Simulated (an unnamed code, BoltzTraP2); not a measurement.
# MgTe: band edges, effective masses and transport, part 2 of 3

How do electrons and holes move in MgTe? Find the band edges, their curvature and the transport coefficients against doping.

unnamed code; DFT LDA, scalar-relativistic, plane waves, PAW.

So far, gap on the ground-state mesh (eV): step 2 (a first look on a coarse mesh) 0.756; step 3 (relaxing cell and atoms, k-mesh 9×9×4, smearing width 0.02 eV) 0.766. The relaxed cell has a = 4.137, c = 6.744 Å (conventional setting).

## (4) Tight relaxation

The runs that follow take small differences, which need a base closer to rest than an ordinary relaxation gives.

Contents of input.yaml:

```yaml
crystal:
  lattice:
    - [4.1365573261, 0.0, 0.0]
    - [-2.0682786631, 3.5823637286, 0.0]
    - [0.0, 0.0, 6.7443504238]
  atoms:
    - { symbol: Mg, position: [0.0, 0.0, 0.5] }
    - { symbol: Mg, position: [0.0, 0.0, 0.0] }
    - { symbol: Te, position: [0.3333333333, 0.6666666667, 0.25] }
    - { symbol: Te, position: [0.6666666667, 0.3333333333, 0.75] }
kpoints:
  mp_grid: { grid: [9, 9, 4] }
hamiltonian:
  xc: lda
scf:
  occupations: { method: fixed }
output:
  forces: true
  stress: true
  eigenvalues: true
  write_density: true
  write_potential: true
  elf: true
  volumetric_format: npy
relax:
  adjacent_minimum: "off"
  f_tol: 0.001
  max_steps: 60
  cell: { stress_tol: 0.01 }
```

On the command line:

```bash
> dft run input.yaml --threads 2 --pin off --max-ram 5120MiB --backend cpu --events-out ev --progress --plain --runs-dir out
```

Numbers of over 12 decimals in the logs are rounded to 6 here.

The program printed:

```text
[...]
Crystal: 4 atoms, lattice volume = 99.942 Å³
Basis set: ecut = 420 eV, 1943 PW (Γ)
Bands: 32, of which v1, the nominal top of the filled ones, is band 26 counted from 1 (25 counted from 0)
Symmetry: 24 space group operations
[...]
k-points: 36 of 324
[...]
SCF iter   1: F=—  HF=-17461.064735 eV  |F-HF|=—  |Δ(HF+E_count)|=         —  Δρ=5.52e-3  dr2=9.87e-3  ethr=1.77e-3  ⟨swp⟩=4.9  Hψ=4429  notcnv=0  defer=137
[...]
SCF iter   6: F=-17461.054230 eV  HF=-17461.054230 eV  |F-HF|=2.77e-8  |Δ(HF+E_count)|=   1.90e-7  Δρ=4.89e-6  dr2=3.33e-8  ethr=1.92e-10  ⟨swp⟩=16.8  Hψ=10212  notcnv=0
SCF 1 converged in 6 iterations: F = -17461.054230 eV  dr2 = 3.33e-8
[...]
relax step   1: F+E_penalty+E_count = -17461.05423004 eV  Δ(F+E_penalty+E_count) = +0.000e0 eV  max|allowed force component| = 1.518e-18 eV/Å  Δτ_max = 0.0000 Å  P = -0.010 GPa  Ω = 99.942 Å³  (6 SCF iters, dr2 threshold 1.00e-7 eV, accepted)
Crystal: 4 atoms, lattice volume = 99.916 Å³
[...]
SCF iter   4: F=-17461.054236 eV  HF=-17461.054236 eV  |F-HF|=3.64e-12  |Δ(HF+E_count)|=  1.93e-10  Δρ=4.47e-7  dr2=2.12e-10  ethr=3.44e-12  ⟨swp⟩=10.3  Hψ=7555  notcnv=0
SCF 2 converged in 4 iterations: F = -17461.054236 eV  dr2 = 2.12e-10
relax step   2: F+E_penalty+E_count = -17461.05423605 eV  Δ(F+E_penalty+E_count) = -6.012e-6 eV  max|allowed force component| = 8.674e-19 eV/Å  Δτ_max = 0.0000 Å  P = +0.004 GPa  Ω = 99.916 Å³  energy of the carried Pulay correction = +3.996e-6 eV  (4 SCF iters, dr2 threshold 1.79e-9 eV, accepted)
Crystal: 4 atoms, lattice volume = 99.924 Å³
[...]
SCF iter   4: F=-17461.054235 eV  HF=-17461.054235 eV  |F-HF|=7.28e-12  |Δ(HF+E_count)|=  4.00e-11  Δρ=1.36e-7  dr2=2.38e-11  ethr=1.00e-12  ⟨swp⟩=8.9  Hψ=6786  notcnv=0
SCF 3 converged in 4 iterations: F = -17461.054235 eV  dr2 = 2.38e-11
relax step   3: F+E_penalty+E_count = -17461.05423531 eV  Δ(F+E_penalty+E_count) = +7.363e-7 eV  max|allowed force component| = 3.759e-18 eV/Å  Δτ_max = 0.0000 Å  P = -0.000 GPa  Ω = 99.924 Å³  energy of the carried Pulay correction = +2.842e-6 eV  (4 SCF iters, dr2 threshold 3.08e-10 eV, accepted)
[...]
SCF iter   1: F=—  HF=-17461.054233 eV  |F-HF|=—  |Δ(HF+E_count)|=         —  Δρ=9.46e-7  dr2=6.42e-10  ethr=7.89e-8  ⟨swp⟩=3.8  Hψ=7317  notcnv=0  defer=143
eigensolver tolerance schedule: the retry pair's looser diagonalisation over-reported the residual by 63864.80 of it (diagonalisation noise at an unbounded share of the residual, at the tolerance the schedule requests for it); recorded, not acted on — ethr = c·dr2/N_el stays at c = 1.0e-1
[...]
SCF iter   2: F=—  HF=-17461.054232 eV  |F-HF|=—  |Δ(HF+E_count)|=   6.35e-7  Δρ=6.06e-7  dr2=3.88e-10  ethr=1.23e-12  ⟨swp⟩=4.0  Hψ=3510  notcnv=0  defer=141
[...]
SCF iter   7: F=-17461.054232 eV  HF=-17461.054232 eV  |F-HF|=3.64e-12  |Δ(HF+E_count)|=  1.09e-11  Δρ=2.74e-8  dr2=6.13e-13  ethr=1.00e-12  ⟨swp⟩=12.0  Hψ=6951  notcnv=0
SCF 4 converged in 7 iterations: F = -17461.054232 eV  dr2 = 6.13e-13
relax step   4: F+E_penalty+E_count = -17461.05423234 eV  Δ(F+E_penalty+E_count) = +2.974e-6 eV  max|allowed force component| = 4.265e-18 eV/Å  Δτ_max = 0.0000 Å  P = -0.000 GPa  Ω = 99.924 Å³  stress off target by 3.16e-5 GPa  SCF on the basis re-selected at this cell (its energy is not comparable with the rows above)  (7 SCF iters)
[...]
SCF converged after 7 iterations
Free energy (F): -17461.054232 eV
[...]
Internal energy: -17461.054232 eV  (E = F + TS)
E sigma→0 (E₀):  -17461.054232 eV
Fermi energy:    8.119452 eV
[...]
--- Stress (GPa, compression-positive) ---
        0.000015       0.000000      -0.000000
        0.000000       0.000015       0.000000
       -0.000000       0.000000      -0.000032
  P = ⅓ Tr σ = -0.0000 GPa (-0.000 kbar)
--- Band table (eV; the first three rows and the last of 36) ---
  k-point 0: bands = [... 22 lower, 7.4986, 7.9671, 7.9671, 8.1195, 10.1446, 11.0978, 13.2146, 13.4940, ... 2 higher]
  k-point 1: bands = [... 22 lower, 7.5707, 7.5707, 7.9044, 7.9044, 10.8086, 11.1468, 13.2040, 13.2040, ... 2 higher]
  k-point 2: bands = [... 22 lower, 7.7421, 7.7421, 7.7421, 7.7421, 11.1632, 11.1632, 13.1297, 13.1297, ... 2 higher]
  k-point 35: bands = [... 22 lower, 4.2595, 4.2595, 7.3521, 7.3521, 11.5164, 11.5164, 11.5240, 11.5240, ... 2 higher]
--- Relaxed structure (3 steps of the walk, 3 accepted, 1 SCFs on fresh bases) ---
[...]
cell:  # Å, volume = 99.9237 Å³
    - [4.136789, 2.886919256790167e-11, 0]
    - [-2.068394, 3.582564, 0]
    - [0, 0, 6.742348]
  atoms:
    - { symbol: Mg, position: [0, 0, 0.500000] }
    - { symbol: Mg, position: [0, 0, 0] }
    - { symbol: Te, position: [0.333333, 0.666667, 0.250000] }
    - { symbol: Te, position: [0.666667, 0.333333, 0.750000] }
```

Run time: 13 s. Hardware: 2 threads of Arm Neoverse V1, shared host; peak memory 0.4 GiB; 26 s of CPU time.

Little changed from the start: no atom moved by 0.005 Å and no cell edge by 0.1 %.

This step gave:

```yaml
pressure: -5.04e-7 GPa
volume_per_atom: 24.98 Å³
gap_on_the_ground_state_mesh: 0.7644 eV
direct_gap_on_the_ground_state_mesh: 2.025 eV
```

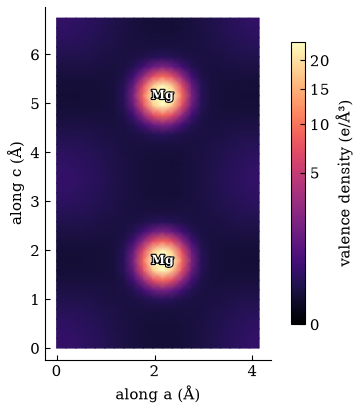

Valence density in the ac plane at fractional y = 0.000, with atoms of Mg within 0.2 Å of it. It is the smooth field of the valence electrons, not physical close to the nuclei. The map starts off the cell's origin, so that atoms lie inside it. The colour scale is stretched toward low values.

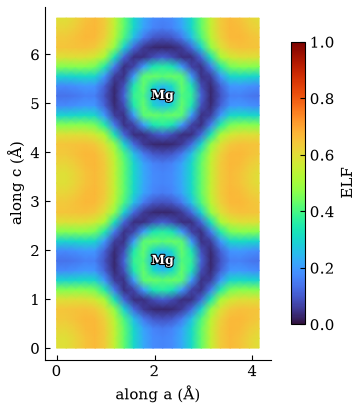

ELF in the ac plane at fractional y = 0.000, with atoms of Mg within 0.2 Å of it. It is the smooth field of the valence electrons, not physical close to the nuclei. The map starts off the cell's origin, so that atoms lie inside it.

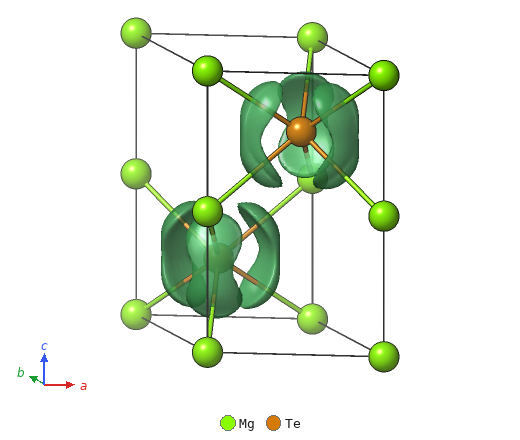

Surface of ELF = 0.7. Bonds to atoms that aren't drawn are left out.

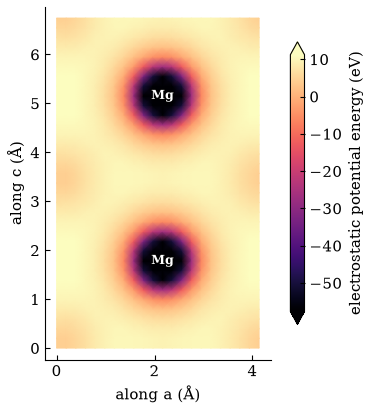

Electrostatic potential energy in the ac plane at fractional y = 0.000, with atoms of Mg within 0.2 Å of it. With pseudopotentials it is smooth inside the atoms' cores, unlike the true potential. The map starts off the cell's origin, so that atoms lie inside it.

## (5) Bands over the whole zone

Transport needs the bands over the whole zone. They are solved at fixed density on 18×18×10 points, with empty bands.

Contents of input.yaml:

```yaml
crystal:
  lattice:
    - [4.136788616, 0.0, 0.0]
    - [-2.068394308, 3.5825640315, 0.0]
    - [0.0, 0.0, 6.7423476811]
  atoms:
    - { symbol: Mg, position: [0.0, 0.0, 0.5] }
    - { symbol: Mg, position: [0.0, 0.0, 0.0] }
    - { symbol: Te, position: [0.3333333333, 0.6666666667, 0.25] }
    - { symbol: Te, position: [0.6666666667, 0.3333333333, 0.75] }
kpoints:
  mp_grid: { grid: [9, 9, 4] }
  band_path:
    path:
      - [[0.0, 0.0, 0.0], [0.5, 0.0, 0.0], [0.33333333, 0.33333333, 0.0], [0.0, 0.0, 0.0], [0.0, 0.0, 0.5], [0.5, 0.0, 0.5], [0.33333333, 0.33333333, 0.5], [0.0, 0.0, 0.5]]
      - [[0.5, 0.0, 0.5], [0.5, 0.0, 0.0]]
      - [[0.33333333, 0.33333333, 0.5], [0.33333333, 0.33333333, 0.0]]
    npoints: 8
hamiltonian:
  xc: lda
scf:
  occupations: { method: gaussian, width: 0.01 }
  n_extra_bands: 10
output:
  eigenvalues: true
  boltztrap: { nscf_kmesh: [18, 18, 10] }
checkpoint:
  read: start.run
  write: ck
  compress: false
  write_wavefunctions: false
  write_every: 100000
```

The program printed:

```text
[...]
Crystal: 4 atoms, lattice volume = 99.924 Å³
Basis set: ecut = 420 eV, 1943 PW (Γ)
Bands: 36, of which v1, the nominal top of the filled ones, is band 26 counted from 1 (25 counted from 0)
Symmetry: 24 space group operations
[...]
k-points: 36 of 324
[...]
SCF iter   3: F=-17461.054232 eV  HF=-17461.054232 eV  |F-HF|=2.33e-10  |Δ(HF+E_count)|=  2.66e-10  Δρ=3.47e-7  dr2=1.71e-10  ethr=1.02e-12  ⟨swp⟩=1.0  Hψ=3390  notcnv=0
SCF 1 converged in 3 iterations: F = -17461.054232 eV  dr2 = 1.71e-10
[...]
NSCF: frozen V_eff on 75 k-points
[...]
SCF converged after 3 iterations
Free energy (F): -17461.054232 eV
[...]
Internal energy: -17461.054232 eV  (E = F + TS)
E sigma→0 (E₀):  -17461.054232 eV
Fermi energy:    8.501622 eV
[...]
--- Band table (eV; the first three rows and the last of 36) ---
  k-point 0: bands = [... 22 lower, 7.4986, 7.9671, 7.9671, 8.1195, 10.1446, 11.0978, 13.2146, 13.4940, ... 6 higher]
  k-point 1: bands = [... 22 lower, 7.5707, 7.5707, 7.9044, 7.9044, 10.8086, 11.1468, 13.2040, 13.2040, ... 6 higher]
  k-point 2: bands = [... 22 lower, 7.7421, 7.7421, 7.7421, 7.7421, 11.1632, 11.1632, 13.1297, 13.1297, ... 6 higher]
  k-point 35: bands = [... 22 lower, 4.2595, 4.2595, 7.3521, 7.3521, 11.5164, 11.5164, 11.5240, 11.5240, ... 6 higher]
```

The job ended after 20 s (2 threads; peak memory 0.57 GiB).

Electronic bands along the path, in eV, zero at the Fermi level of the run; v1 is the highest filled band, c1 the lowest empty one:

| point | v4 | v3 | v2 | v1 | c1 | c2 | c3 | c4 |
| --- | --- | --- | --- | --- | --- | --- | --- | --- |
| Γ | -1.00 | -0.54 | -0.54 | -0.38 | 1.64 | 2.60 | 4.71 | 4.99 |
| M | -3.48 | -2.44 | -2.39 | -1.01 | 1.79 | 2.07 | 2.90 | 4.04 |
| K | -3.41 | -3.35 | -2.72 | -2.72 | 0.38 | 5.53 | 5.82 | 5.82 |
| Γ | -1.00 | -0.54 | -0.54 | -0.38 | 1.64 | 2.60 | 4.71 | 4.99 |
| A | -0.76 | -0.76 | -0.76 | -0.76 | 2.66 | 2.66 | 4.63 | 4.63 |
| L | -1.98 | -1.98 | -1.82 | -1.82 | 1.71 | 1.71 | 3.17 | 3.17 |
| H | -4.24 | -4.24 | -1.15 | -1.15 | 3.02 | 3.02 | 3.02 | 3.02 |
| A | -0.76 | -0.76 | -0.76 | -0.76 | 2.66 | 2.66 | 4.63 | 4.63 |
| jump to L | -1.98 | -1.98 | -1.82 | -1.82 | 1.71 | 1.71 | 3.17 | 3.17 |
| M | -3.48 | -2.44 | -2.39 | -1.01 | 1.79 | 2.07 | 2.90 | 4.04 |
| jump to H | -4.24 | -4.24 | -1.15 | -1.15 | 3.02 | 3.02 | 3.02 | 3.02 |
| K | -3.41 | -3.35 | -2.72 | -2.72 | 0.38 | 5.53 | 5.82 | 5.82 |

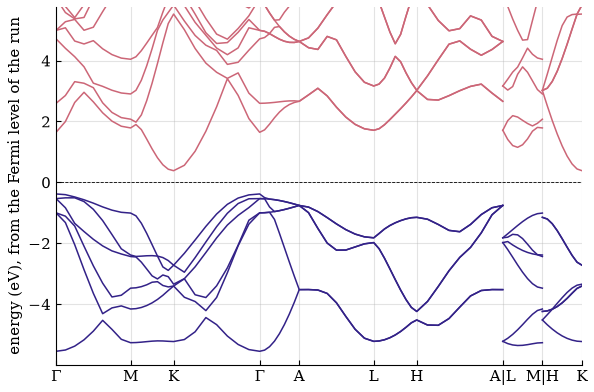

Electronic bands along the path; lines of filled and empty bands in two colours.

On this path the gap is indirect, 0.76 eV, with the valence top at Γ and the conduction bottom at K. The least direct gap is 2.02 eV.

## (6) Search between mesh points

An extremum need not lie on a mesh point. Small steps around each candidate give slope and curvature, and a Newton step moves towards the true extremum.

input.yaml, the sections that differ from step 5:

```yaml
kpoints:
  mp_grid: { grid: [9, 9, 4] }
output:
  eigenvalues: true
  eigenstates:
    kpoints:
      - [0.0, -0.5, 0.3]
      - [0.030677657, -0.515338829, 0.3]
      - [0.0, -0.47343237, 0.3]
      - [0.0, -0.5, 0.35]
      - [0.021692379, -0.492060038, 0.3]
      - [0.021692379, -0.529632341, 0.3]
      - [0.021692379, -0.51084619, 0.335355339]
      - [0.021692379, -0.51084619, 0.264644661]
      - [0.0, -0.481213848, 0.335355339]
      - [0.0, -0.481213848, 0.264644661]
      - [-0.030677657, -0.484661171, 0.3]
      - [0.0, -0.52656763, 0.3]
      - [0.0, -0.5, 0.25]
      - [-0.021692379, -0.507939962, 0.3]
      - [-0.021692379, -0.470367659, 0.3]
      - [-0.021692379, -0.48915381, 0.264644661]
      - [-0.021692379, -0.48915381, 0.335355339]
      - [0.0, -0.518786152, 0.264644661]
      - [0.0, -0.518786152, 0.335355339]
# crystal, hamiltonian, scf, checkpoint: as in step 5
```

The program printed:

```text
[...]
Crystal: 4 atoms, lattice volume = 99.924 Å³
Basis set: ecut = 420 eV, 1943 PW (Γ)
Bands: 36, of which v1, the nominal top of the filled ones, is band 26 counted from 1 (25 counted from 0)
Symmetry: 24 space group operations
[...]
k-points: 36 of 324
[...]
SCF iter   3: F=-17461.054232 eV  HF=-17461.054232 eV  |F-HF|=2.33e-10  |Δ(HF+E_count)|=  2.66e-10  Δρ=3.47e-7  dr2=1.71e-10  ethr=1.02e-12  ⟨swp⟩=1.0  Hψ=3390  notcnv=0
SCF 1 converged in 3 iterations: F = -17461.054232 eV  dr2 = 1.71e-10
[...]
SCF converged after 3 iterations
Free energy (F): -17461.054232 eV
[...]
Internal energy: -17461.054232 eV  (E = F + TS)
E sigma→0 (E₀):  -17461.054232 eV
Fermi energy:    8.501622 eV
[...]
--- Band table (eV; the first three rows and the last of 36) ---
  k-point 0: bands = [... 22 lower, 7.4986, 7.9671, 7.9671, 8.1195, 10.1446, 11.0978, 13.2146, 13.4940, ... 6 higher]
  k-point 1: bands = [... 22 lower, 7.5707, 7.5707, 7.9044, 7.9044, 10.8086, 11.1468, 13.2040, 13.2040, ... 6 higher]
  k-point 2: bands = [... 22 lower, 7.7421, 7.7421, 7.7421, 7.7421, 11.1632, 11.1632, 13.1297, 13.1297, ... 6 higher]
  k-point 35: bands = [... 22 lower, 4.2595, 4.2595, 7.3521, 7.3521, 11.5164, 11.5164, 11.5240, 11.5240, ... 6 higher]
```

It took 4.4 s on 2 threads; peak memory 0.38 GiB; 8.4 s of CPU time.

## (7) Locating the extrema

input.yaml, the sections that differ from step 6:

```yaml
output:
  eigenvalues: true
  eigenstates:
    kpoints:
      - [0.0, -0.5, 0.319284499]
      - [0.010225886, -0.505112943, 0.319284499]
      - [0.0, -0.491144123, 0.319284499]
      - [0.0, -0.5, 0.335951166]
      - [0.007230793, -0.497353346, 0.319284499]
      - [0.007230793, -0.509877447, 0.319284499]
      - [0.007230793, -0.503615397, 0.331069612]
      - [0.007230793, -0.503615397, 0.307499386]
      - [0.0, -0.493737949, 0.331069612]
      - [0.0, -0.493737949, 0.307499386]
      - [-0.010225886, -0.494887057, 0.319284499]
      - [0.0, -0.508855877, 0.319284499]
      - [0.0, -0.5, 0.302617832]
      - [-0.007230793, -0.502646654, 0.319284499]
      - [-0.007230793, -0.490122553, 0.319284499]
      - [-0.007230793, -0.496384603, 0.307499386]
      - [-0.007230793, -0.496384603, 0.331069612]
      - [0.0, -0.506262051, 0.307499386]
      - [0.0, -0.506262051, 0.331069612]
# crystal, kpoints, hamiltonian, scf, checkpoint: as in step 6
```

The program printed:

```text
[...]
Crystal: 4 atoms, lattice volume = 99.924 Å³
Basis set: ecut = 420 eV, 1943 PW (Γ)
Bands: 36, of which v1, the nominal top of the filled ones, is band 26 counted from 1 (25 counted from 0)
Symmetry: 24 space group operations
[...]
k-points: 36 of 324
[...]
--- Band table (eV; the first three rows and the last of 36) ---
  k-point 0: bands = [... 22 lower, 7.4986, 7.9671, 7.9671, 8.1195, 10.1446, 11.0978, 13.2146, 13.4940, ... 6 higher]
  k-point 1: bands = [... 22 lower, 7.5707, 7.5707, 7.9044, 7.9044, 10.8086, 11.1468, 13.2040, 13.2040, ... 6 higher]
  k-point 2: bands = [... 22 lower, 7.7421, 7.7421, 7.7421, 7.7421, 11.1632, 11.1632, 13.1297, 13.1297, ... 6 higher]
  k-point 35: bands = [... 22 lower, 4.2595, 4.2595, 7.3521, 7.3521, 11.5164, 11.5164, 11.5240, 11.5240, ... 6 higher]
[key lines of the parts left out:]
SCF converged after 3 iterations
Free energy (F): -17461.054232 eV
Fermi energy:    8.501622 eV
```

Elapsed: 4.5 s, on 2 threads; peak memory 0.38 GiB; 8.6 s of CPU time.

## (8) Curvature at the band edges

The curvature is taken from levels at small steps around each extremum, in 13 directions and at two step lengths.

input.yaml, the sections that differ from step 7:

```yaml
output:
  eigenvalues: true
  eigenstates:
    kpoints:
      - [0.333333333, 0.333333333, 0.0]
      - [0.338600456, 0.330699772, 0.0]
      - [0.333333333, 0.337894796, 0.0]
      - [0.333333333, 0.333333333, 0.008584624]
      - [0.337057752, 0.334696565, 0.0]
      - [0.337057752, 0.328245683, 0.0]
      - [0.337057752, 0.331471124, 0.006070246]
      - [0.337057752, 0.331471124, -0.006070246]
      [... 151 more points cut here ...]
# crystal, kpoints, hamiltonian, scf, checkpoint: as in step 7
```

The program printed:

```text
[...]
Crystal: 4 atoms, lattice volume = 99.924 Å³
Basis set: ecut = 420 eV, 1943 PW (Γ)
Bands: 36, of which v1, the nominal top of the filled ones, is band 26 counted from 1 (25 counted from 0)
Symmetry: 24 space group operations
[...]
k-points: 36 of 324
[...]
SCF iter   3: F=-17461.054232 eV  HF=-17461.054232 eV  |F-HF|=2.33e-10  |Δ(HF+E_count)|=  2.66e-10  Δρ=3.47e-7  dr2=1.71e-10  ethr=1.02e-12  ⟨swp⟩=1.0  Hψ=3390  notcnv=0
SCF 1 converged in 3 iterations: F = -17461.054232 eV  dr2 = 1.71e-10
[...]
SCF converged after 3 iterations
Free energy (F): -17461.054232 eV
[...]
Internal energy: -17461.054232 eV  (E = F + TS)
E sigma→0 (E₀):  -17461.054232 eV
Fermi energy:    8.501622 eV
[...]
--- Band table (eV; the first three rows and the last of 36) ---
  k-point 0: bands = [... 22 lower, 7.4986, 7.9671, 7.9671, 8.1195, 10.1446, 11.0978, 13.2146, 13.4940, ... 6 higher]
  k-point 1: bands = [... 22 lower, 7.5707, 7.5707, 7.9044, 7.9044, 10.8086, 11.1468, 13.2040, 13.2040, ... 6 higher]
  k-point 2: bands = [... 22 lower, 7.7421, 7.7421, 7.7421, 7.7421, 11.1632, 11.1632, 13.1297, 13.1297, ... 6 higher]
  k-point 35: bands = [... 22 lower, 4.2595, 4.2595, 7.3521, 7.3521, 11.5164, 11.5164, 11.5240, 11.5240, ... 6 higher]
```

Run time: 13 s. Hardware: 2 threads; peak memory 0.49 GiB; 27 s of CPU time.

Numbers from this step:

```yaml
gap: 0.7644 eV
least_direct_gap_at_the_extrema: 2.025 eV
```

Principal masses from central differences at 0.008 and 0.03 1/Å; none where several bands meet, where no mass tensor could be fitted or where the gap at the point is too small for a parabola. Band extrema:

| band | point | k1 | k2 | k3 | valleys in the zone | degeneracy | E - E_VBM (eV) | direct gap there (eV) | m1 (m_e) | m2 (m_e) | m3 (m_e) | DOS mass of one valley (m_e) | conductivity mass (m_e) | non-parabolicity (1/eV) |
| --- | --- | --- | --- | --- | --- | --- | --- | --- | --- | --- | --- | --- | --- | --- |
| conduction | K | 0.3333 | 0.3333 | 0 | 2 | 1 | 0.7644 | 3.105 | 0.224 | 0.317 | 0.317 | 0.282 | 0.279 | - |
| conduction | (0,-0.5,0.32) | 0 | -0.5 | 0.3195 | 6 | 1 | 1.531 | 2.583 | 0.175 | 0.227 | 0.669 | 0.299 | 0.258 | - |
| valence | Γ | 0 | 0 | 0 | 1 | 1 | 0 | 2.025 | 0.102 | 2.09 | 2.09 | 0.765 | 0.28 | 4 |

Cartesian directions of the cell. Directional masses, by row:

| band | point | branch from the edge | offset from the edge (eV) | m along 100 (m_e) | m along 010 (m_e) | m along 001 (m_e) | m along 110 (m_e) | m along 101 (m_e) | m along 011 (m_e) | m along 111 (m_e) |
| --- | --- | --- | --- | --- | --- | --- | --- | --- | --- | --- |
| conduction | K | 1 | 0 | 0.317 | 0.317 | 0.224 | 0.317 | 0.263 | 0.263 | 0.279 |
| conduction | (0,-0.5,0.32) | 1 | 0 | 0.227 | 0.669 | 0.175 | 0.339 | 0.198 | 0.278 | 0.258 |
| valence | Γ | 1 | 0 | 2.06 | 2.06 | 0.102 | 2.06 | 0.195 | 0.195 | 0.28 |

The refined gap is 0.764 eV, within a few meV of the value on the ground-state mesh. Spin–orbit coupling is left out, and with these heavy atoms it can move the edges and change the masses.

[end of part 2 of 3]

[Launcher and loader lines and one remark on files are left out of these logs.]

[Logs are printed without paths, hosts, clocks, repeated set-up lines and the standing remarks that a program may print on its own settings, such as how far it seeks lower states.]

[Hosts, paths, dates, database ids (printed as entryN), source tags and the programs' standing remarks are cut or masked in the printed files.]
